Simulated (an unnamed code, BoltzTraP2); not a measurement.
# Carriers in LiHF2

Wanted: the gap, valleys, effective masses and constant-relaxation-time transport of LiHF2.

Calculated with the unnamed code; DFT LDA, scalar-relativistic, plane waves, PAW.

### Step 1. The starting structure

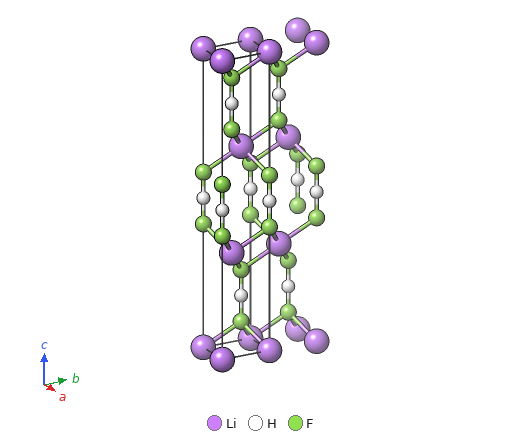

The starting structure, seen slightly off an axis (lithium purple, hydrogen white, fluorine green). 1×2×1 cells are drawn. This picture shows the conventional cell, with its axes. Bonds to atoms that aren't drawn are left out. Some periodic images of atoms are drawn too.

### Step 2. A first look on a coarse mesh

A cheap first run: it tells metal from semiconductor and sets the mesh and the occupations of what follows.

The input, input.yaml:

```yaml
crystal:
  lattice:
    - [1.466984, 0.846963, 4.366689]
    - [-1.466984, 0.846963, 4.366689]
    - [0.0, -1.693927, 4.366689]
  atoms:
    - { symbol: Li, position: [1.0, 0.0, 0.0] }
    - { symbol: H, position: [0.5, 0.5, 0.5] }
    - { symbol: F, position: [0.413302, 0.413302, 0.413302] }
    - { symbol: F, position: [0.586698, 0.586698, 0.586698] }
kpoints:
  mp_grid: { grid: [9, 9, 9] }
hamiltonian:
  xc: lda
scf:
  occupations: { method: gaussian, width: 0.1 }
output:
  forces: true
  stress: true
  eigenvalues: true
```

On the command line:

```bash
$ dft run input.yaml --threads 2 --pin off --max-ram 5120MiB --backend cpu --events-out ev --progress --plain --runs-dir out
```

Numbers of over 12 decimals in the logs are rounded to 6 here.

Output:

```text
basis.fft_grid_basis auto: the FFT boxes are laid along the combinations [[1, 0, -1], [0, 1, -1], [0, 0, 1]] of the cell's own vectors, 2.934, 2.934 and 4.684 Å long. The dense box has 20×20×32 points. Along the cell's own vectors, as sized, it would have 32×32×32, 2.56 times as many. Of the 12 symmetry operations that the crystal satisfies within crystal.symmetry.tolerance (time reversal apart; of a slab, those that [...]
Engine: dft, aarch64-unknown-linux-gnu
Pseudopotentials: kind: paw
Pseudopotential: Li, paw, valence charge 3, recommended cutoff 420 eV (normal), Li.paw
Pseudopotential: H, paw, valence charge 1, recommended cutoff 420 eV (normal), H.paw
Pseudopotential: F, paw, valence charge 7, recommended cutoff 420 eV (normal), F.paw
Functional definition: SPW92
  exchange = slater_x
  correlation = pw_c
Crystal: 4 atoms, lattice volume = 32.553 Å³
Basis set: ecut = 420 eV, 645 PW (Γ), FFT grids on a1−a3, a2−a3, a3
Bands: 13, of which v1, the nominal top of the filled ones, is band 9 counted from 1 (8 counted from 0)
Symmetry: 12 space group operations
Space group: R-3m (ITA 166), of the structure as read, at distance tolerance 3.2e-5 Å
k-points: 85 of 729
Non-local potential: Li, projectors of the file, l = 0: 3, l = 1: 2, l = 2: 1
Non-local potential: H, projectors of the file, l = 0: 2, l = 1: 1
Non-local potential: F, projectors of the file, l = 0: 2, l = 1: 2, l = 2: 1
PAW form: soft (Blöchl's): semilocal exchange-correlation on the pseudo side does not see the compensation charge
PAW frozen core: F, regenerated for the run's functional, and the local potential with it (the file was generated under x = pbe(κ = 0.804, μ = 0.219515), c = pbe(β = 0.066725))
PAW one-centre angular grid: Li, 110 points (default); XC on 64 Gauss nodes
PAW one-centre angular grid: H, 110 points (default); XC on 64 Gauss nodes
PAW one-centre angular grid: F, 110 points (default); XC on 64 Gauss nodes
Initial density: superposition of atomic densities (neutral atoms: chi_scale 0, normalization atom), corrected by the library's trained network
Initial wavefunctions: pseudopotential atomic-orbital guess
Functional: x = slater, c = lda
SCF iter   1: F=—  HF=-1808.794189 eV  |F-HF|=—  |Δ(HF+E_count)|=         —  Δρ=1.76e-2  dr2=7.03e-2  ethr=1.77e-3  ⟨swp⟩=4.5  Hψ=5350  notcnv=0
preconditioner: auto → none  [insulator: Δε(μ)=7.894 eV  Ē_g=20.600 eV  σ=0.100 eV  W_gap=1.00  n_scr=2 (ndim 8)  ℏωp=26.0 eV  f_vac=0.089  D(μ)=0.00/eV (n_scr^D=0)  ε∞_Penn≈2.6]
SCF iter   2: F=—  HF=-1808.770900 eV  |F-HF|=—  |Δ(HF+E_count)|=   2.33e-2  Δρ=7.52e-3  dr2=6.82e-3  ethr=3.90e-4  ⟨swp⟩=2.6  Hψ=2713  notcnv=0
SCF iter   3: F=—  HF=-1808.767881 eV  |F-HF|=—  |Δ(HF+E_count)|=   3.02e-3  Δρ=1.76e-3  dr2=5.11e-4  ethr=3.79e-5  ⟨swp⟩=2.0  Hψ=1697  notcnv=0
SCF iter   4: F=—  HF=-1808.767517 eV  |F-HF|=—  |Δ(HF+E_count)|=   3.65e-4  Δρ=3.86e-4  dr2=2.79e-5  ethr=2.84e-6  ⟨swp⟩=2.3  Hψ=1385  notcnv=0
SCF iter   5: F=—  HF=-1808.767501 eV  |F-HF|=—  |Δ(HF+E_count)|=   1.56e-5  Δρ=6.46e-5  dr2=5.56e-7  ethr=1.55e-7  ⟨swp⟩=2.8  Hψ=1769  notcnv=0
SCF iter   6: F=-1808.767501 eV  HF=-1808.767501 eV  |F-HF|=3.26e-9  |Δ(HF+E_count)|=   1.88e-8  Δρ=5.92e-6  dr2=6.82e-9  ethr=5.56e-10  ⟨swp⟩=5.2  Hψ=4896  notcnv=0
SCF 1 converged in 6 iterations: F = -1808.767501 eV  dr2 = 6.82e-9
  greatest PAW one-centre occupation: 1.000 electrons in one spin orbital (limit 2), on the Li atom at site 0 (counted from 0), in its partial waves of l = 0
SCF converged after 6 iterations
Free energy (F): -1808.767501 eV
Harris-Foulkes:  -1808.767501 eV  (|F-HF|=3.26e-9)
Internal energy: -1808.767501 eV  (E = F + TS)
E sigma→0 (E₀):  -1808.767501 eV
Fermi energy:    2.907464 eV
--- Per-component energies (eV) ---
  E_band       = -199.419334
  E_kinetic    = 446.709936
  E_local      = -1350.852351  (includes V_loc(G=0)·N_el)
  E_nonlocal   = 120.416757
  E_hartree    = 479.368307
  E_xc         = -175.646459
  E_vxc        = -227.593204  (∫ρ·V_xc dr)
  E_paw        = -394.639282  (= ΣΔE_a)
  E_vpaw       = -146.842513  (= ΣTr[D̂ρ^β])
  E_aug_tail   = 0.003462  (compensation charges beyond the density's cutoff)
  E_ewald      = -934.354376
  E_core_change = 0.226503  (= ΣΔE_core)
  E_smearing   = -0.000000  (= −TS)
  E_closure    = 0.000000  (closes the sum)
  Σ components = -1808.767501   (vs F -1808.767501, Δ=0.00e0)
--- Forces (eV/Å), atoms counted from 1 ---
  atom   1  Li     0.00000000     0.00000000     0.00000000
  atom   2  H      0.00000000     0.00000000    -0.00000000
  atom   3  F      0.00000000     0.00000001    -0.18878447
  atom   4  F      0.00000000    -0.00000001     0.18878447
  max |Σ_I F_I| component: 2.78e-17 eV/Å
--- Stress (GPa, compression-positive) ---
       -2.180014       0.000000      -0.000000
        0.000000      -2.180014      -0.000000
       -0.000000      -0.000000      -1.666105
  P = ⅓ Tr σ = -2.0087 GPa (-20.087 kbar)
--- Band table (eV; the first three rows and the last of 85) ---
  k-point 0: bands = [... 5 lower, -1.5430, -1.4323, -1.3396, -1.3396, 6.9491, 11.6363, 15.6768, 17.4229]
  k-point 1: bands = [... 5 lower, -1.5922, -1.5671, -1.3860, -1.3749, 7.3304, 12.0354, 15.5202, 17.2054]
  k-point 2: bands = [... 5 lower, -1.9564, -1.7099, -1.5079, -1.4763, 8.2566, 13.0315, 14.9506, 16.8057]
  k-point 84: bands = [... 5 lower, -2.0155, -1.7971, -1.2810, -1.1655, 8.2056, 11.3344, 14.8223, 17.7173]
```

Run time: 1.1 s. Hardware: 2 threads of Arm Neoverse V2, shared host; peak memory 0.28 GiB.

Reading the cycles: dr2 is the Hartree energy of the density residual (eV), the measure of convergence; HF is the Harris–Foulkes estimate of the energy, which meets the free energy F at convergence.

Numbers from this step:

```
free energy                         : -1808.7675 eV
pressure                            : -2.009 GPa
energy per atom                     : -452.1919 eV
volume per atom                     : 8.138 Å³
VBM k                               : 0.3333, 0.4444, 0.4444
CBM k                               : 0, 0, 0
gap on the ground-state mesh        : 8.086 eV
direct gap on the ground-state mesh : 8.289 eV
```

Force by atom:

```csv
atom,x (eV/Å),y (eV/Å),z (eV/Å),size
Li1,0.000,0.000,0.000,0.000
H2,0.000,0.000,0.000,0.000
F3,0.000,0.000,-0.189,0.189
F4,0.000,0.000,0.189,0.189
```

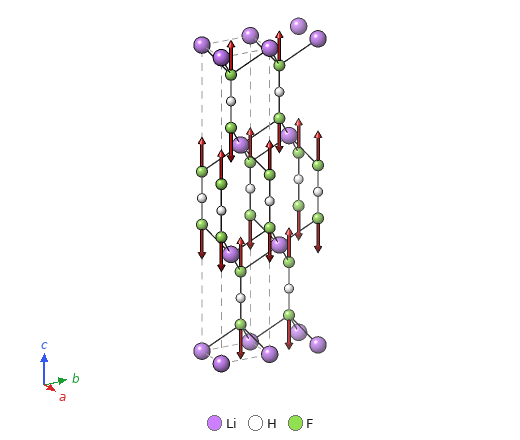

Force as arrows, the longest 0.189 eV/Å. Bonds to atoms that aren't drawn are left out. 1×2×1 conventional cells are drawn. Some periodic images of atoms are drawn too.

The cell starts stretched (-2.0 GPa), and the mesh shows a gap of 8.09 eV.

### Step 3. Relaxing the structure

Gaps and masses hang on the geometry, which is therefore relaxed at this level first.

input.yaml, the sections that differ from step 2:

```yaml
scf:
  occupations: { method: gaussian, width: 0.02 }
output:
  forces: true
  stress: true
  eigenvalues: true
  write_density: true
  write_potential: true
  elf: true
  volumetric_format: npy
relax:
  adjacent_minimum: "off"
  f_tol: 0.005
  max_steps: 80
  cell: { stress_tol: 0.05 }
# crystal, kpoints, hamiltonian: as in step 2
```

Output:

```text
[...]
Crystal: 4 atoms, lattice volume = 32.553 Å³
Basis set: ecut = 420 eV, 645 PW (Γ), FFT grids on a1−a2, a2, −a2+a3
Bands: 13, of which v1, the nominal top of the filled ones, is band 9 counted from 1 (8 counted from 0)
Symmetry: 12 space group operations
[...]
k-points: 85 of 729
[...]
SCF iter   1: F=—  HF=-1808.794191 eV  |F-HF|=—  |Δ(HF+E_count)|=         —  Δρ=1.76e-2  dr2=7.03e-2  ethr=1.77e-3  ⟨swp⟩=5.1  Hψ=5577  notcnv=0
[...]
SCF iter   6: F=-1808.767501 eV  HF=-1808.767501 eV  |F-HF|=4.56e-10  |Δ(HF+E_count)|=   9.17e-9  Δρ=5.14e-6  dr2=3.78e-9  ethr=5.56e-10  ⟨swp⟩=8.0  Hψ=6965  notcnv=0
SCF 1 converged in 6 iterations: F = -1808.767501 eV  dr2 = 3.78e-9
[...]
relax step   1: F+E_penalty+E_count = -1808.76750112 eV  Δ(F+E_penalty+E_count) = +0.000e0 eV  max|allowed force component| = 1.888e-1 eV/Å  Δτ_max = 0.0000 Å  P = -2.009 GPa  Ω = 32.553 Å³  (6 SCF iters, dr2 threshold 1.00e-7 eV, accepted)
Crystal: 4 atoms, lattice volume = 32.134 Å³
[...]
iter 1 solved again at ethr=3.50e-6 eV; its pass at ethr=3.10e-3 eV (dr2=6.31e-4 eV) is discarded
[...]
SCF iter   5: F=-1808.776107 eV  HF=-1808.776107 eV  |F-HF|=1.26e-10  |Δ(HF+E_count)|=   5.80e-8  Δρ=5.90e-6  dr2=3.32e-9  ethr=2.22e-9  ⟨swp⟩=8.0  Hψ=7173  notcnv=0
SCF 2 converged in 5 iterations: F = -1808.776107 eV  dr2 = 3.32e-9
relax step   2: F+E_penalty+E_count = -1808.77610652 eV  Δ(F+E_penalty+E_count) = -8.605e-3 eV  max|allowed force component| = 1.156e-1 eV/Å  Δτ_max = 0.0041 Å  P = -1.309 GPa  Ω = 32.134 Å³  energy of the carried Pulay correction = +2.843e-3 eV  (5 SCF iters, dr2 threshold 4.00e-7 eV, accepted)
Crystal: 4 atoms, lattice volume = 31.376 Å³
Basis set: ecut = 420 eV, 627 PW (Γ), FFT grids on a1−a2, a2, −a2+a3
[...]
SCF iter   5: F=-1808.785223 eV  HF=-1808.785223 eV  |F-HF|=7.52e-10  |Δ(HF+E_count)|=   1.51e-7  Δρ=9.88e-6  dr2=9.27e-9  ethr=2.22e-9  ⟨swp⟩=8.0  Hψ=7248  notcnv=0
SCF 3 converged in 5 iterations: F = -1808.785223 eV  dr2 = 9.27e-9
relax step   3: F+E_penalty+E_count = -1808.78522348 eV  Δ(F+E_penalty+E_count) = -9.117e-3 eV  max|allowed force component| = 8.293e-3 eV/Å  Δτ_max = 0.0062 Å  P = +0.046 GPa  Ω = 31.376 Å³  energy of the carried Pulay correction = +8.075e-3 eV  (5 SCF iters, dr2 threshold 4.00e-7 eV, accepted)
[...]
relax step   4: F+E_penalty+E_count = -1808.78506067 eV  Δ(F+E_penalty+E_count) = +1.628e-4 eV  max|allowed force component| = 8.819e-4 eV/Å  Δτ_max = 0.0005 Å  P = -0.004 GPa  Ω = 31.400 Å³  energy of the carried Pulay correction = +7.904e-3 eV  (4 SCF iters, dr2 threshold 4.30e-9 eV, accepted)
[...]
relax step   5: F+E_penalty+E_count = -1808.77858121 eV  Δ(F+E_penalty+E_count) = +6.479e-3 eV  max|allowed force component| = 9.568e-5 eV/Å  Δτ_max = 0.0000 Å  P = -0.391 GPa  Ω = 31.400 Å³  stress off target by 4.62e-1 GPa  SCF on the basis re-selected at this cell (its energy is not comparable with the rows above)  (6 SCF iters)
[...]
relax step   6: F+E_penalty+E_count = -1808.77991097 eV  Δ(F+E_penalty+E_count) = -1.330e-3 eV  max|allowed force component| = 8.900e-3 eV/Å  Δτ_max = 0.0008 Å  P = -0.058 GPa  Ω = 31.241 Å³  energy of the carried Pulay correction = +1.124e-3 eV  (4 SCF iters, dr2 threshold 4.00e-7 eV, accepted)
[...]
relax step   7: F+E_penalty+E_count = -1808.78005930 eV  Δ(F+E_penalty+E_count) = -1.483e-4 eV  max|allowed force component| = 2.104e-4 eV/Å  Δτ_max = 0.0003 Å  P = -0.001 GPa  Ω = 31.221 Å³  energy of the carried Pulay correction = +1.267e-3 eV  (4 SCF iters, dr2 threshold 2.57e-8 eV, accepted)
[...]
SCF iter   5: F=-1808.778785 eV  HF=-1808.778785 eV  |F-HF|=1.59e-12  |Δ(HF+E_count)|=  2.34e-11  Δρ=1.87e-7  dr2=3.89e-12  ethr=1.00e-12  ⟨swp⟩=4.9  Hψ=4034  notcnv=0
SCF 8 converged in 5 iterations: F = -1808.778785 eV  dr2 = 3.89e-12
relax step   8: F+E_penalty+E_count = -1808.77878480 eV  Δ(F+E_penalty+E_count) = +1.275e-3 eV  max|allowed force component| = 2.668e-4 eV/Å  Δτ_max = 0.0000 Å  P = -0.040 GPa  Ω = 31.221 Å³  stress off target by 4.98e-2 GPa  SCF on the basis re-selected at this cell (its energy is not comparable with the rows above)  (5 SCF iters)
[...]
SCF converged after 5 iterations
Free energy (F): -1808.778785 eV
[...]
Internal energy: -1808.778785 eV  (E = F + TS)
E sigma→0 (E₀):  -1808.778785 eV
Fermi energy:    3.322888 eV
[...]
--- Forces (eV/Å), atoms counted from 1 ---
  atom   1  Li     0.00000000     0.00000000    -0.00000000
  atom   2  H      0.00000000     0.00000000     0.00000000
  atom   3  F     -0.00000000     0.00000000    -0.00026678
  atom   4  F      0.00000000    -0.00000000     0.00026678
  max |Σ_I F_I| component: 2.89e-19 eV/Å
--- Stress (GPa, compression-positive) ---
       -0.049822      -0.000000      -0.000000
       -0.000000      -0.049822      -0.000000
       -0.000000      -0.000000      -0.018951
  P = ⅓ Tr σ = -0.0395 GPa (-0.395 kbar)
--- Band table (eV; the first three rows and the last of 85) ---
  k-point 0: bands = [... 5 lower, -1.1983, -1.1116, -1.0251, -1.0251, 7.4506, 12.1818, 16.4332, 17.9089]
  k-point 1: bands = [... 5 lower, -1.2617, -1.2584, -1.0690, -1.0510, 7.8362, 12.6054, 16.2859, 17.6612]
  k-point 2: bands = [... 5 lower, -1.6897, -1.3986, -1.1881, -1.1553, 8.7662, 13.6657, 15.6294, 17.3399]
  k-point 84: bands = [... 5 lower, -1.7112, -1.4770, -0.9618, -0.8351, 8.6840, 12.1156, 15.1545, 18.4598]
--- Relaxed structure (6 steps of the walk, 6 accepted, 2 SCFs on fresh bases) ---
  F+E_penalty+E_count = -1808.77878480 eV   max|allowed force component| = 2.668e-4 eV/Å   (the final SCF, on the basis selected at the relaxed cell)
  cell:  # Å, volume = 31.2208 Å³
    - [1.442788, 0.832994, 4.329611]
    - [-1.442788, 0.832994, 4.329611]
    - [0, -1.665989, 4.329611]
  atoms:
    - { symbol: Li, position: [1.0, 5.551115123125783e-17, 0.0] }
    - { symbol: H, position: [0.5, 0.5, 0.500000] }
    - { symbol: F, position: [0.412512, 0.412512, 0.412512] }
    - { symbol: F, position: [0.587488, 0.587488, 0.587488] }
```

It took 11 s on 2 threads; peak memory 0.32 GiB.

Relaxation path:

```csv
step,energy less that of the first step (eV),largest force component (eV/Å),pressure (GPa),volume (Å³)
1,0.0000,0.1888,-2.01,32.55
2,-0.0086,0.1156,-1.31,32.13
3,-0.0177,0.0083,0.05,31.38
4,-0.0176,0.0009,0.00,31.40
5*,-0.0111,0.0001,-0.39,31.40
6,-0.0124,0.0089,-0.06,31.24
7,-0.0126,0.0002,0.00,31.22
8*,-0.0113,0.0003,-0.04,31.22
```

Relaxation steps marked * repeat the geometry before them on a plane-wave basis chosen anew for their cell, so energy and pressure can jump there.

The run keeps the 12 symmetry operations that it works with, so distortions that break them were not tested.

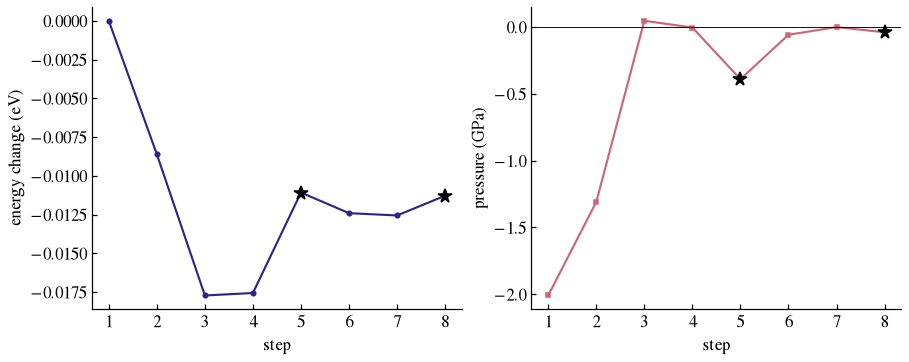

Energy and pressure along the relaxation. Stars mark steps on a basis chosen anew.

```csv
"conventional cell, symmetrised",before,after,change
a (Å),2.934,2.886,-1.6 %
b (Å),2.934,2.886,-1.6 %
c (Å),13.100,12.989,-0.8 %
volume (Å³/atom),8.14,7.81,-4.1 %
```

The atoms that moved most (Å, as changes of fractional coordinates times the final cell):

```csv
atom,dx,dy,dz,length
F4,0.000,0.000,0.010,0.010
F3,0.000,0.000,-0.010,0.010
```

Numbers from this step:

```
free energy                         : -1808.7788 eV
pressure                            : -0.03953 GPa
energy per atom                     : -452.1947 eV
volume per atom                     : 7.805 Å³
gap on the ground-state mesh        : 8.256 eV
direct gap on the ground-state mesh : 8.476 eV
```

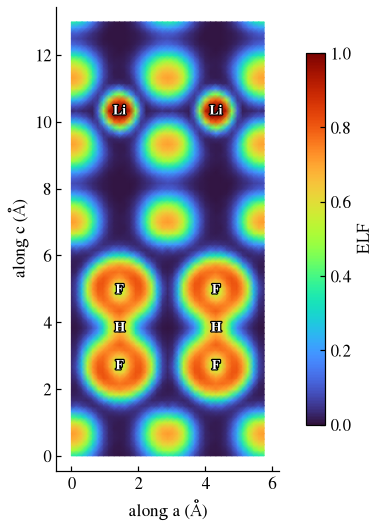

ELF in the ac plane of the conventional cell at fractional y = 0.000, with atoms of Li and H and F within 0.2 Å of it. It is the smooth field of the valence electrons, not physical close to the nuclei. The map starts off the cell's origin, so that atoms lie inside it.

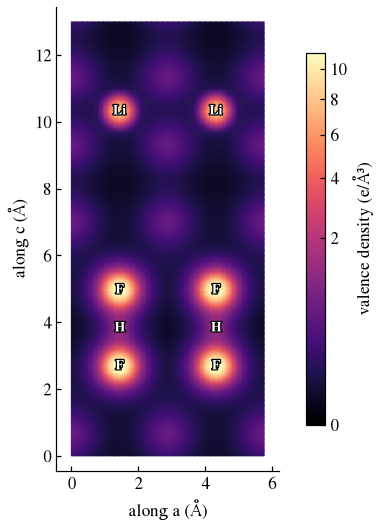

Valence density in the ac plane of the conventional cell at fractional y = 0.000, with atoms of Li and H and F within 0.2 Å of it. It is the smooth field of the valence electrons, not physical close to the nuclei. The map starts off the cell's origin, so that atoms lie inside it. The colour scale is stretched toward low values.

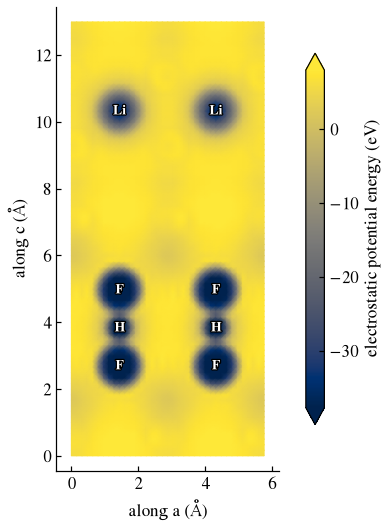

Electrostatic potential energy in the ac plane of the conventional cell at fractional y = 0.000, with atoms of Li and H and F within 0.2 Å of it. With pseudopotentials it is smooth inside the atoms' cores, unlike the true potential. The map starts off the cell's origin, so that atoms lie inside it.

The cell shrank by 4.1 % in volume. From the first step to the last the energy fell by 0.011 eV, across changes of basis, and the largest move was 0.010 Å (F4 and 1 other atom alike).

### Step 4. Tight relaxation

The runs that follow take small differences, which need a base closer to rest than an ordinary relaxation gives.

The input, input.yaml:

```yaml
crystal:
  lattice:
    - [1.4427882707, 0.8329940312, 4.3296108738]
    - [-1.4427882707, 0.8329940312, 4.3296108738]
    - [0.0, -1.6659885581, 4.3296107784]
  atoms:
    - { symbol: Li, position: [1.0, 0.0, 0.0] }
    - { symbol: H, position: [0.5, 0.5, 0.5] }
    - { symbol: F, position: [0.4125119008, 0.4125119008, 0.4125119008] }
    - { symbol: F, position: [0.5874880992, 0.5874880992, 0.5874880992] }
kpoints:
  mp_grid: { grid: [9, 9, 9] }
hamiltonian:
  xc: lda
scf:
  occupations: { method: fixed }
output:
  forces: true
  stress: true
  eigenvalues: true
relax:
  adjacent_minimum: "off"
  f_tol: 0.001
  max_steps: 60
  cell: { stress_tol: 0.01 }
```

Output:

```text
[...]
Crystal: 4 atoms, lattice volume = 31.221 Å³
Basis set: ecut = 420 eV, 615 PW (Γ), FFT grids on a1−a3, a2−a3, a3
Bands: 13, of which v1, the nominal top of the filled ones, is band 9 counted from 1 (8 counted from 0)
Symmetry: 12 space group operations
[...]
k-points: 85 of 729
[...]
cell:  # Å, volume = 31.1994 Å³
    - [1.442271, 0.832695, 4.329748]
    - [-1.442271, 0.832695, 4.329748]
    - [0, -1.665391, 4.329748]
  atoms:
    - { symbol: Li, position: [1.0, 1.1102230246251565e-16, 5.551115123125783e-17] }
    - { symbol: H, position: [0.5, 0.5, 0.500000] }
    - { symbol: F, position: [0.412517, 0.412517, 0.412517] }
    - { symbol: F, position: [0.587483, 0.587483, 0.587483] }
[key lines of the parts left out:]
SCF converged after 5 iterations
Free energy (F): -1808.778755 eV
Fermi energy:    -0.798974 eV
P = ⅓ Tr σ = -0.0068 GPa (-0.068 kbar)
```

Run time: 4.2 s. Hardware: 2 threads; peak memory 0.31 GiB; 8 s of CPU time.

Little changed from the start: no atom moved by 0.005 Å and no cell edge by 0.1 %.

This step gave:

* pressure: -0.006803 GPa
* volume per atom: 7.800 Å³
* gap on the ground-state mesh: 8.259 eV
* direct gap on the ground-state mesh: 8.479 eV

[end of part 1 of 3]

[Launcher and loader lines and one remark on files are left out of these logs.]

[Logs are printed without paths, hosts, clocks, repeated set-up lines and the standing remarks that a program may print on its own settings, such as how far it seeks lower states.]

[Hosts, paths, dates, database ids (printed as entryN), source tags and the programs' standing remarks are cut or masked in the printed files.]
